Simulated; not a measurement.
# MgS: states at the band edges and the Seebeck coefficient

MgS (space group P6₃mc, No. 186), a = 3.984 Å and c = 6.356 Å. The bands were computed in the unnamed code with LDA on 18 × 18 × 10 k-points. The Boltzmann equation is solved for rigid bands with a constant relaxation time τ.

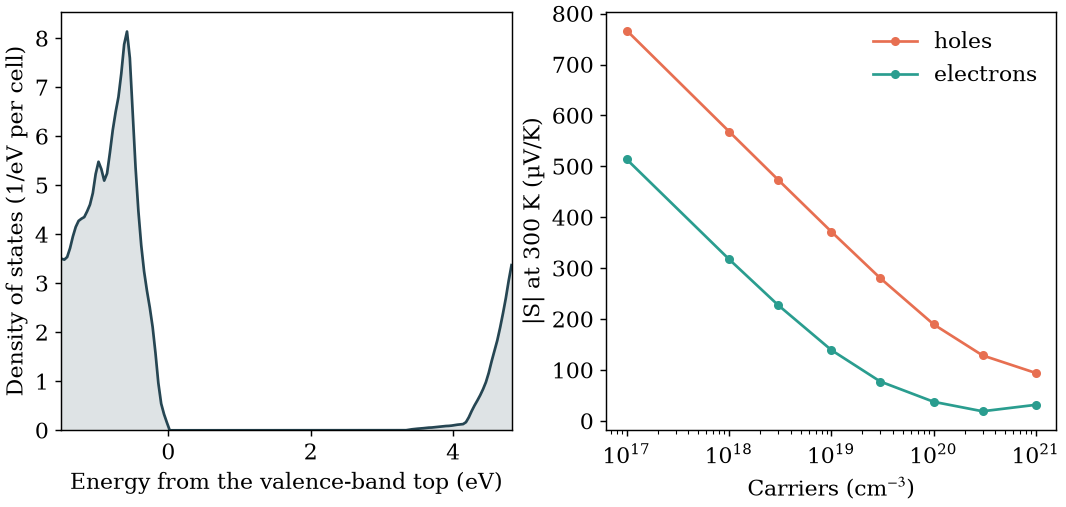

The computed gap is 3.35 eV; gaps from LDA are as a rule too small. Within 0.3 eV of the edges of the gap the cell has 0.38 states below and 0.0095 above, both spins counted. Where an edge holds more states, the same number of carriers leaves the Fermi level further out of the band, so |S| is larger for holes: 190 against 38 µV/K for electrons at 10²⁰ cm⁻³. This is not the usual form of MgS, which has the space group Fm3̄m.

Measured cost of this study's runs, whether or not they are used above (unnamed code, LDA, MgS, 4 atoms, k-mesh 6×6×4, cutoff 420 eV), all on 4 threads of Arm Neoverse V1, shared host:

| run | dense mesh | runs | wall time |
| --- | --- | --- | --- |
| SCF | – | 1 | 4 s |
| relaxation of atoms | – | 1 | 1.9 s |
| SCF, dense-mesh levels and bands, from a saved state | 18×18×10 | 1 | 11 s |
| SCF and states at listed k-points, from a saved state | – | 3 | 1.9 to 7.5 s each |

Each time is that of one step. Some steps read the files of earlier runs, which need not all be listed here.
